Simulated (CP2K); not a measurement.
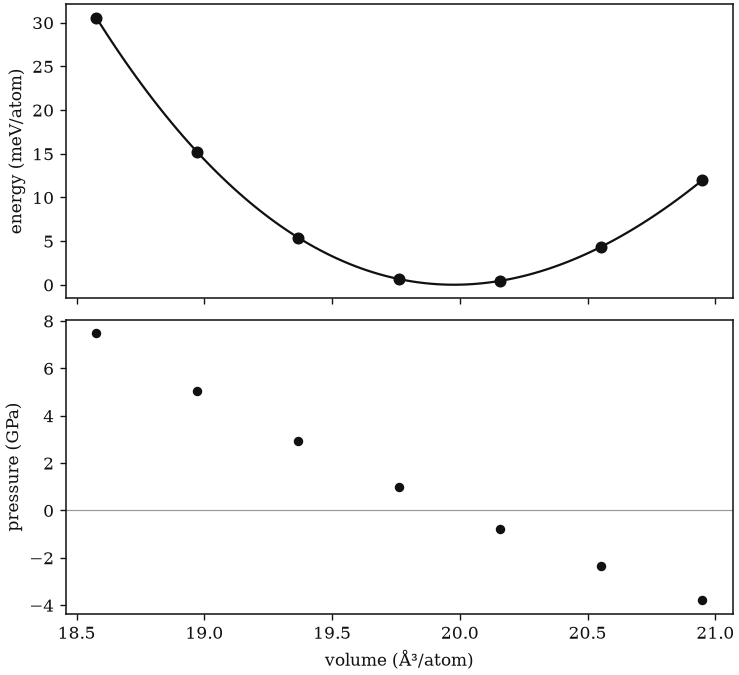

The figure shows the energy and pressure against volume for As, space group Pm-3m (No. 221).

The given structure:
```yaml
crystal:
  lattice:
    - [2.70368, 0.00000, 0.00000]
    - [0.00000, 2.70368, 0.00000]
    - [0.00000, 0.00000, 2.70368]
  atoms:
    - { symbol: As, position: [0.50000, 0.50000, 0.50000] }
```

Computed with CP2K 2026.2: DFT in Gaussian orbitals with a plane-wave density, no spin polarisation; energies at scaled volumes of the given cell, shape and fractions fixed, counted from the fit's minimum, third-order Birch-Murnaghan fit. Level: PBEsol.

k mesh 10×10×10; occupations Fermi–Dirac; smearing width 0.05 eV; potentials GTH PBE with UZH TZVP basis; density cutoff 6123 eV; program settings ngrids 5, basis sets As TZVP-MOLOPT-PBE-GTH-q5, cutoff ry 450 Ry, rel cutoff ry 60 Ry.

How stiff is the solid, and where is its volume at rest?

Answer. A third-order Birch–Murnaghan fit gives V0 = 19.98 Å³/atom, B0 = 88 GPa and B′ = 4.2.

Read off the course of the pressure.

Answer. It falls from 7.47 GPa at volume 18.58 Å³/atom to −3.80 GPa at 20.95 Å³/atom, and changes sign near 19.98 Å³/atom.

Timing: the PBEsol equation of state behind this needed 31 s of wall time on one thread of AMD EPYC 9R45 (Zen 5). The host was shared with other jobs.
